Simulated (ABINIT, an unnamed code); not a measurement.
# GeSe (Pnma): bands and cutoff in G0W0 with ABINIT

Wanted: a converged G0W0 gap of GeSe (Pnma), or an estimate of the limit.

Calculated with ABINIT 10.8.3; PBE and many-body steps on it, plane waves.

The database entry behind the starting cell differs from later determinations by our own check (about 0.3 % short), so it need not match the best structure at ambient conditions.

## 1. The starting structure

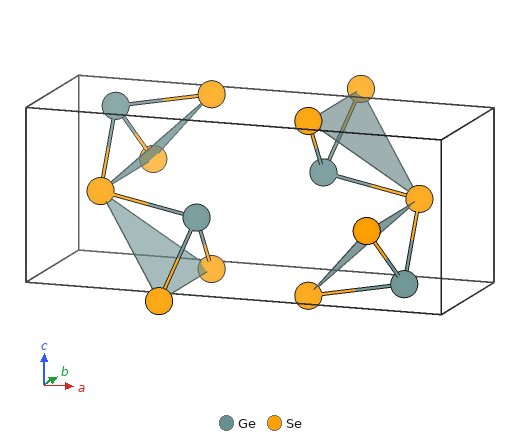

Start, viewed slightly off an axis; germanium teal, selenium orange. Some periodic images of atoms are drawn too.

The cell and positions come from the Crystallography Open Database and are kept as given unless a step says otherwise.

## 2. Empty states on the mesh, 1×4×4 mesh, 225 bands

This step: ABINIT 10.8.3; DFT, PBE, plane waves, norm-conserving pseudopotentials.

The sums over transitions need many empty states on a uniform mesh; this step solves for them.

The input, run.abi:

```
acell 3*1.0 Angstrom
rprim 
  10.790000000000 0.000000000000 0.000000000000
  0.000000000000 3.820000000000 0.000000000000
  0.000000000000 0.000000000000 4.380000000000
ntypat 2
znucl 32 34
natom 8
typat 1 1 1 1 2 2 2 2
xred 
  0.121000000000 0.750000000000 0.894000000000
  0.621000000000 0.750000000000 0.606000000000
  0.379000000000 0.250000000000 0.394000000000
  0.879000000000 0.250000000000 0.106000000000
  0.852000000000 0.750000000000 0.497000000000
  0.352000000000 0.750000000000 0.003000000000
  0.648000000000 0.250000000000 0.997000000000
  0.148000000000 0.250000000000 0.503000000000
pp_dirpath "pseudos"
pseudos "Ge.upf, Se.upf"
ecut 56
ngkpt 1 4 4
nshiftk 1
shiftk 0 0 0
kptopt 1
chksymbreak 0
iscf -2
irdden 1
istwfk *1
nband 225
nbdbuf 20
tolwfr 1e-09
nstep 60
prtvol 0
indata_prefix "in"
outdata_prefix "out"
tmpdata_prefix "tmp"
```

The run is started by

```bash
OMP_NUM_THREADS=1 mpirun -n 4 abinit run.abi > log
```

Numbers of over 12 decimals in the logs are rounded to 6 here.

Log:

```text
.Version 10.8.3 of ABINIT. v10.8.2 released Aug 2026.

 Symmetries : space group Pn m a (# 62); Bravais oP (primitive ortho.)
[... echo of the input left out ...]
== DATASET  1 ==================================================================
-   mpi_nproc: 4, omp_nthreads: 1 (-1 if OMP is not activated)

--- !DatasetInfo
iteration_state: {dtset: 1, }
dimensions: {natom: 8, nkpt: 9, mband: 225, nsppol: 1, nspinor: 1, nspden: 1, mpw: 24448, }
cutoff_energies: {ecut:  56.0, pawecutdg:  -1.0, }
[...]
1.59355    1.60763    1.61302    1.63123    1.63272    1.63642    1.64580    1.64667
   1.65765    1.66019    1.66992    1.67057    1.67285    1.67760    1.68000    1.68114
   1.69143
 prteigrs : prtvol=0 or 1, do not print more k-points.

== END DATASET(S) ==============================================================
================================================================================

 -outvars: echo values of variables after computation  --------
            nband         225
             nkpt           9
          spgroup          62
 [... the other variables as echoed above ...]

 Calculation completed.
```

Elapsed: 10 min, on 4 MPI ranks of Arm Neoverse V2, shared host; peak memory 1.2 GiB.

Numbers from this step:

| Property | Result |
| --- | --- |
| gap | 0.7380 eV |
| k of the valence top | 0, 0, 0 |
| k of the conduction bottom | 0, 0, 0 |
| least direct gap | 0.7380 eV |
| k points computed | 9 |
| lowest point of the top converged band, above the valence top | 34.97 eV |

On this mesh the gap is 0.738 eV.

The density comes from a self-consistent run that is not shown.

## 3. Screening, 1×4×4 mesh, 106 bands, screening to 51.7 eV

The RPA dielectric matrix is built and inverted for each q.

This step: RPA screening on PBE, plane waves, norm-conserving pseudopotentials.

run.abi: that of step 2 with these lines changed.

```diff
@@ -26,10 +26,11 @@
 chksymbreak 0
-iscf -2
-irdden 1
 istwfk *1
-nband 225
-nbdbuf 20
-tolwfr 1e-09
-nstep 60
-prtvol 0
+occopt 1
+irdwfk 1
+optdriver 3
+nband 106
+ecuteps 1.9
+inclvkb 2
+awtr 1
+symchi 1
 indata_prefix "in"
```

Log:

```text
.Version 10.8.3 of ABINIT. v10.8.2 released Aug 2026.

 Symmetries : space group Pn m a (# 62); Bravais oP (primitive ortho.)
[... echo of the input left out ...]
== DATASET  1 ==================================================================
-   mpi_nproc: 4, omp_nthreads: 1 (-1 if OMP is not activated)

--- !DatasetInfo
iteration_state: {dtset: 1, }
dimensions: {natom: 8, nkpt: 9, mband: 106, nsppol: 1, nspinor: 1, nspden: 1, mpw: 24448, }
cutoff_energies: {ecut:  56.0, pawecutdg:  -1.0, }
electrons: {nelect:   1.84000000E+02, charge:   0.00000000E+00, occopt:   1.00000000E+00, tsmear:   1.00000000E-02, }

 SCREENING: Calculation of the susceptibility and dielectric matrices

 Based on a program developped by R.W. Godby, V. Olevano, G. Onida, and L. Reining.
 Incorporated in ABINIT by V. Olevano, G.-M. Rignanese, and M. Torrent.
.Using double precision arithmetic ; gwpc =  8

[... cell and pseudopotentials left out ...]
--------------------------------------------------------------------------------

 ==== K-mesh for the wavefunctions ====
 Number of points in the irreducible wedge :     9
[... list of points left out ...]
 Together with  8 symmetry operations and time-reversal symmetry
 yields    16 points in the full Brillouin Zone.

 ==== Q-mesh for the screening function ====
 Number of points in the irreducible wedge :     9
[... list of points left out ...]
 Together with  8 symmetry operations and time-reversal symmetry
 yields    16 points in the full Brillouin Zone.

 setmesh: FFT mesh size selected  =    90x   30x   36
          total number of points  =        97200

 vcoul_init : cutoff-mode = AUXILIARY_FUNCTION
 q-points for optical limit:   1
     1)      0.000010    0.000020    0.000030

- screening: taking advantage of time-reversal symmetry
- Maximum band index for partially occupied states nbvw = 92
- Remaining bands to be divided among processors   nbcw = 14
- Number of bands treated by each node ~3

 Number of electrons calculated from density =  184.0000; Expected =  184.0000
 average of density, n =  0.151030
 r_s =    1.1649
 omega_plasma =   37.4875 [eV]

 calculating chi0 at frequencies [eV] :
  1    0.000000E+00    0.000000E+00
  2    0.000000E+00    3.748752E+01

--------------------------------------------------------------------------------
  q-point number  1        q = ( 0.000000, 0.000000, 0.000000) [r.l.u.]
--------------------------------------------------------------------------------
[... chi0 elements left out ...]
 For q-point:  0.000010 0.000020 0.000030
  dielectric constant =  13.8192
  dielectric constant without local fields =  15.6796

  Average fulfillment of the sum rule on Im[epsilon] for q-point    1 :      8.61  [%]
[... wings left out ...]
  q-point number  2        q = ( 0.000000, 0.250000, 0.000000) [r.l.u.]
--------------------------------------------------------------------------------
[... chi0 elements left out ...]
  Average fulfillment of the sum rule on Im[epsilon] for q-point    2 :     10.67  [%]

 [... 7 further q-points ...]
```

Elapsed: 2.1 min, on 4 MPI ranks; peak memory 7.2 GiB.

Numbers from this step:

* ε∞ with local fields, on this mesh, along the program's q direction: 13.82
* the same without local fields: 15.68
* plasma frequency: 37.49 eV
* plane waves in the screening matrix: 157

Local fields lower ε∞ by 12 %. On a Γ-centred mesh this coarse the value itself is usually too large, while a short band sum pulls it down.

## 4. 106 bands, 51.7 eV

The self-energy is evaluated for the states that the input lists, and the levels follow from it, in one-shot runs by the linearised quasiparticle equation.

This step: G0W0 on PBE, plane waves, norm-conserving pseudopotentials.

run.abi: that of step 3 with these lines changed.

```diff
@@ -29,8 +29,15 @@
 irdwfk 1
-optdriver 3
+optdriver 4
 nband 106
+gwcalctyp 0
+ecutsigx 56
+symsigma 1
+nkptgw 1
+kptgw 
+  0.0000000000 0.0000000000 0.0000000000
+bdgw 
+  91 94
 ecuteps 1.9
-inclvkb 2
-awtr 1
-symchi 1
+irdscr 1
+ppmodel 1
 indata_prefix "in"
```

Log:

```text
.Version 10.8.3 of ABINIT. v10.8.2 released Aug 2026.

 Symmetries : space group Pn m a (# 62); Bravais oP (primitive ortho.)
[... echo of the input left out ...]
== DATASET  1 ==================================================================
-   mpi_nproc: 4, omp_nthreads: 1 (-1 if OMP is not activated)

--- !DatasetInfo
iteration_state: {dtset: 1, }
dimensions: {natom: 8, nkpt: 9, mband: 106, nsppol: 1, nspinor: 1, nspden: 1, mpw: 24448, }
cutoff_energies: {ecut:  56.0, pawecutdg:  -1.0, }
electrons: {nelect:   1.84000000E+02, charge:   0.00000000E+00, occopt:   1.00000000E+00, tsmear:   1.00000000E-02, }

 SIGMA: Calculation of the GW corrections

 Based on a program developped by R.W. Godby, V. Olevano, G. Onida, and L. Reining.
 Incorporated in ABINIT by V. Olevano, G.-M. Rignanese, and M. Torrent.
.Using double precision arithmetic ; gwpc =  8

[... cell and pseudopotentials left out ...]
--------------------------------------------------------------------------------

 ==== K-mesh for the wavefunctions ====
 Number of points in the irreducible wedge :     9
[... list of points left out ...]
 Together with  8 symmetry operations and time-reversal symmetry
 yields    16 points in the full Brillouin Zone.

 ==== Q-mesh for screening function ====
 Number of points in the irreducible wedge :     9
[... list of points left out ...]
 Together with  8 symmetry operations and time-reversal symmetry
 yields    16 points in the full Brillouin Zone.

 vcoul_init : cutoff-mode = AUXILIARY_FUNCTION
 q-points for optical limit:   1
     1)      0.000010    0.000020    0.000030
 setmesh: FFT mesh size selected  =   144x   50x   60
          total number of points  =       432000

 Number of electrons calculated from density =  184.0000; Expected =  184.0000
 average of density, n =  0.151030
 r_s =    1.1649
 omega_plasma =   37.4875 [eV]

 === KS Band Gaps ===
  >>>> For spin  1
   Minimum direct gap =   0.7378 [eV], located at k-point      :   0.0000  0.0000  0.0000
   Fundamental gap    =   0.7378 [eV], Top of valence bands at :   0.0000  0.0000  0.0000
                                       Bottom of conduction at :   0.0000  0.0000  0.0000
 SIGMA fundamental parameters:
 PLASMON POLE MODEL  1
 number of plane-waves for SigmaX                24355
 number of plane-waves for SigmaC and W            157
 number of plane-waves for wavefunctions         24355
 number of bands                                   106
 number of independent spin polarizations            1
 number of spinorial components                      1
 number of k-points in IBZ                           9
 number of q-points in IBZ                           9
 number of symmetry operations                       8
 number of k-points in BZ                           16
 number of q-points in BZ                           16
 number of frequencies for dSigma/dE                 9
 frequency step for dSigma/dE [eV]                0.25
 number of omega for Sigma on real axis              0
 max omega for Sigma on real axis  [eV]           0.00
 zcut for avoiding poles [eV]                     0.10

 EPSILON^-1 parameters (SCR file):
 dimension of the eps^-1 matrix on file            157
 dimension of the eps^-1 matrix used               157
 number of plane-waves for wavefunctions         24355
 number of bands                                   106
 number of q-points in IBZ                           9
 number of frequencies                               2
 number of real frequencies                          1
 number of imag frequencies                          1

 matrix elements of self-energy operator (all in [eV])

 Perturbative Calculation

--- !SelfEnergy_ee
iteration_state: {dtset: 1, }
kpoint     : [   0.000,    0.000,    0.000, ]
spin       : 1
KS_gap     :    0.738
QP_gap     :    1.290
Delta_QP_KS:    0.552
data: !SigmaeeData |
     Band     E0 <VxcDFT>   SigX SigC(E0)      Z dSigC/dE  Sig(E)    E-E0       E
       91   5.337 -13.588 -15.521   2.927   0.785  -0.273 -12.807   0.781   6.118
       92   6.069 -14.202 -15.764   2.736   0.791  -0.264 -13.273   0.929   6.998
       93   6.807 -11.481  -7.562  -2.069   0.801  -0.249 -10.000   1.481   8.288
       94   8.824 -11.341  -7.325  -1.985   0.813  -0.231  -9.690   1.651  10.475

== END DATASET(S) ==============================================================
================================================================================

 -outvars: echo values of variables after computation  --------
           etotal      0.0000000000E+00
            nband         106
             nkpt           9
          spgroup          62
 [... the other variables as echoed above ...]

 Calculation completed.
```

Elapsed: 13 s, on 4 MPI ranks; peak memory 6.7 GiB; 50 s of CPU time.

This step gave:

```
G0W0 gap on the points computed              : 1.29 eV
starting gap on the mesh                     : 0.7380 eV
k of the valence top                         : 0, 0, 0
k of the conduction bottom                   : 0, 0, 0
Z at the valence top                         : 0.791
Z at the conduction bottom                   : 0.801
least direct G0W0 gap on the computed points : 1.29 eV
```

The gap on the mesh goes from 0.74 eV to 1.29 eV, a correction of +0.55 eV.

## 5. Screening, 1×4×4 mesh, 138 bands, screening to 98 eV

This step: RPA screening on PBE, plane waves, norm-conserving pseudopotentials.

run.abi: that of step 4 with these lines changed.

```diff
@@ -29,15 +29,8 @@
 irdwfk 1
-optdriver 4
-nband 106
-gwcalctyp 0
-ecutsigx 56
-symsigma 1
-nkptgw 1
-kptgw 
-  0.0000000000 0.0000000000 0.0000000000
-bdgw 
-  91 94
-ecuteps 1.9
-irdscr 1
-ppmodel 1
+optdriver 3
+nband 138
+ecuteps 3.6
+inclvkb 2
+awtr 1
+symchi 1
 indata_prefix "in"
```

Log:

```text
.Version 10.8.3 of ABINIT. v10.8.2 released Aug 2026.

 Symmetries : space group Pn m a (# 62); Bravais oP (primitive ortho.)
[... echo of the input left out ...]
== DATASET  1 ==================================================================
-   mpi_nproc: 4, omp_nthreads: 1 (-1 if OMP is not activated)

--- !DatasetInfo
iteration_state: {dtset: 1, }
dimensions: {natom: 8, nkpt: 9, mband: 138, nsppol: 1, nspinor: 1, nspden: 1, mpw: 24448, }
cutoff_energies: {ecut:  56.0, pawecutdg:  -1.0, }
electrons: {nelect:   1.84000000E+02, charge:   0.00000000E+00, occopt:   1.00000000E+00, tsmear:   1.00000000E-02, }

 SCREENING: Calculation of the susceptibility and dielectric matrices

 Based on a program developped by R.W. Godby, V. Olevano, G. Onida, and L. Reining.
 Incorporated in ABINIT by V. Olevano, G.-M. Rignanese, and M. Torrent.
.Using double precision arithmetic ; gwpc =  8

[... cell and pseudopotentials left out ...]
--------------------------------------------------------------------------------

 ==== K-mesh for the wavefunctions ====
 Number of points in the irreducible wedge :     9
[... list of points left out ...]
 Together with  8 symmetry operations and time-reversal symmetry
 yields    16 points in the full Brillouin Zone.

 ==== Q-mesh for the screening function ====
 Number of points in the irreducible wedge :     9
[... list of points left out ...]
 Together with  8 symmetry operations and time-reversal symmetry
 yields    16 points in the full Brillouin Zone.

 setmesh: FFT mesh size selected  =    90x   32x   36
          total number of points  =       103680

 vcoul_init : cutoff-mode = AUXILIARY_FUNCTION
 q-points for optical limit:   1
     1)      0.000010    0.000020    0.000030

- screening: taking advantage of time-reversal symmetry
- Maximum band index for partially occupied states nbvw = 92
- Remaining bands to be divided among processors   nbcw = 46
- Number of bands treated by each node ~11

 Number of electrons calculated from density =  184.0000; Expected =  184.0000
 average of density, n =  0.151030
 r_s =    1.1649
 omega_plasma =   37.4875 [eV]

 calculating chi0 at frequencies [eV] :
  1    0.000000E+00    0.000000E+00
  2    0.000000E+00    3.748752E+01

--------------------------------------------------------------------------------
  q-point number  1        q = ( 0.000000, 0.000000, 0.000000) [r.l.u.]
--------------------------------------------------------------------------------
[... chi0 elements left out ...]
 For q-point:  0.000010 0.000020 0.000030
  dielectric constant =  13.9692
  dielectric constant without local fields =  16.1850

  Average fulfillment of the sum rule on Im[epsilon] for q-point    1 :     16.02  [%]
[... wings left out ...]
  q-point number  2        q = ( 0.000000, 0.250000, 0.000000) [r.l.u.]
--------------------------------------------------------------------------------
[... chi0 elements left out ...]
  Average fulfillment of the sum rule on Im[epsilon] for q-point    2 :     17.65  [%]

 [... 7 further q-points ...]
```

Wall time 6.5 min (4 MPI ranks); peak memory 8.4 GiB; 26 min of CPU time.

This step gave:

| Quantity | Value |
| --- | --- |
| ε∞ with local fields, on this mesh, along the program's q direction | 13.97 |
| the same without local fields | 16.18 |
| plasma frequency | 37.49 eV |
| plane waves in the screening matrix | 397 |

## 6. 138 bands, 98 eV

This step: G0W0 on PBE, plane waves, norm-conserving pseudopotentials.

run.abi: that of step 5 with these lines changed.

```diff
@@ -29,8 +29,15 @@
 irdwfk 1
-optdriver 3
+optdriver 4
 nband 138
+gwcalctyp 0
+ecutsigx 56
+symsigma 1
+nkptgw 1
+kptgw 
+  0.0000000000 0.0000000000 0.0000000000
+bdgw 
+  91 94
 ecuteps 3.6
-inclvkb 2
-awtr 1
-symchi 1
+irdscr 1
+ppmodel 1
 indata_prefix "in"
```

Log:

```text
.Version 10.8.3 of ABINIT. v10.8.2 released Aug 2026.

 Symmetries : space group Pn m a (# 62); Bravais oP (primitive ortho.)
[... echo of the input left out ...]
== DATASET  1 ==================================================================
-   mpi_nproc: 4, omp_nthreads: 1 (-1 if OMP is not activated)

--- !DatasetInfo
iteration_state: {dtset: 1, }
dimensions: {natom: 8, nkpt: 9, mband: 138, nsppol: 1, nspinor: 1, nspden: 1, mpw: 24448, }
cutoff_energies: {ecut:  56.0, pawecutdg:  -1.0, }
electrons: {nelect:   1.84000000E+02, charge:   0.00000000E+00, occopt:   1.00000000E+00, tsmear:   1.00000000E-02, }

 SIGMA: Calculation of the GW corrections

 Based on a program developped by R.W. Godby, V. Olevano, G. Onida, and L. Reining.
 Incorporated in ABINIT by V. Olevano, G.-M. Rignanese, and M. Torrent.
.Using double precision arithmetic ; gwpc =  8

[... cell and pseudopotentials left out ...]
--------------------------------------------------------------------------------

 ==== K-mesh for the wavefunctions ====
 Number of points in the irreducible wedge :     9
[... list of points left out ...]
 Together with  8 symmetry operations and time-reversal symmetry
 yields    16 points in the full Brillouin Zone.

 ==== Q-mesh for screening function ====
 Number of points in the irreducible wedge :     9
[... list of points left out ...]
 Together with  8 symmetry operations and time-reversal symmetry
 yields    16 points in the full Brillouin Zone.

 vcoul_init : cutoff-mode = AUXILIARY_FUNCTION
 q-points for optical limit:   1
     1)      0.000010    0.000020    0.000030
 setmesh: FFT mesh size selected  =   144x   50x   60
          total number of points  =       432000

 Number of electrons calculated from density =  184.0000; Expected =  184.0000
[...]
number of k-points in IBZ                           9
 number of q-points in IBZ                           9
 number of symmetry operations                       8
 number of k-points in BZ                           16
 number of q-points in BZ                           16
 number of frequencies for dSigma/dE                 9
 frequency step for dSigma/dE [eV]                0.25
 number of omega for Sigma on real axis              0
 max omega for Sigma on real axis  [eV]           0.00
 zcut for avoiding poles [eV]                     0.10

 EPSILON^-1 parameters (SCR file):
 dimension of the eps^-1 matrix on file            397
 dimension of the eps^-1 matrix used               397
 number of plane-waves for wavefunctions         24355
 number of bands                                   138
 number of q-points in IBZ                           9
 number of frequencies                               2
 number of real frequencies                          1
 number of imag frequencies                          1

 matrix elements of self-energy operator (all in [eV])

 Perturbative Calculation

--- !SelfEnergy_ee
iteration_state: {dtset: 1, }
kpoint     : [   0.000,    0.000,    0.000, ]
spin       : 1
KS_gap     :    0.738
QP_gap     :    1.078
Delta_QP_KS:    0.341
data: !SigmaeeData |
     Band     E0 <VxcDFT>   SigX SigC(E0)      Z dSigC/dE  Sig(E)    E-E0       E
       91   5.337 -13.588 -15.521   2.463   0.787  -0.270 -13.171   0.418   5.754
       92   6.069 -14.202 -15.764   2.264   0.791  -0.264 -13.646   0.556   6.625
       93   6.807 -11.481  -7.562  -2.797   0.799  -0.252 -10.584   0.897   7.703
       94   8.824 -11.341  -7.325  -2.829   0.805  -0.243 -10.385   0.956   9.780

== END DATASET(S) ==============================================================
================================================================================

 -outvars: echo values of variables after computation  --------
           etotal      0.0000000000E+00
            nband         138
             nkpt           9
          spgroup          62
 [... the other variables as echoed above ...]

 Calculation completed.
```

Wall time 19 s (4 MPI ranks); peak memory 7 GiB; 77 s of CPU time.

This step gave:

| Property | Result |
| --- | --- |
| G0W0 gap on the points computed | 1.078 eV |
| starting gap on the mesh | 0.7380 eV |
| k of the valence top | 0, 0, 0 |
| k of the conduction bottom | 0, 0, 0 |
| Z at the valence top | 0.791 |
| Z at the conduction bottom | 0.799 |
| least direct G0W0 gap on the computed points | 1.078 eV |

Against G0W0 in ABINIT (1×4×4 mesh, 106 bands, screening to 51.7 eV, Godby-Needs plasmon pole), the gap moves by −0.212 eV.

[end of part 1 of 2]

[Paths, hosts, dates, memory and timing lines, banners, echoed tables and standing remarks are left out of the program output.]

[Logs are printed without paths, hosts, clocks, repeated set-up lines and the standing remarks that a program may print on its own settings, such as how far it seeks lower states.]

[Runs of the session that timed out or met a known fault of the program may be left out.]

[Hosts, paths, dates, database ids (printed as entryN), source tags and the programs' standing remarks are cut or masked in the printed files.]

[G0W0 gaps are taken among the corrected bands and points alone; a level outside them can change the order at an edge.]

[Where the unnamed code stands beside ABINIT at settings called matched, ABINIT's density can come from a denser mesh and the files from another edition; pairs whose starting gaps differed by over 0.03 eV were left out, so agreement reads better than it is.]
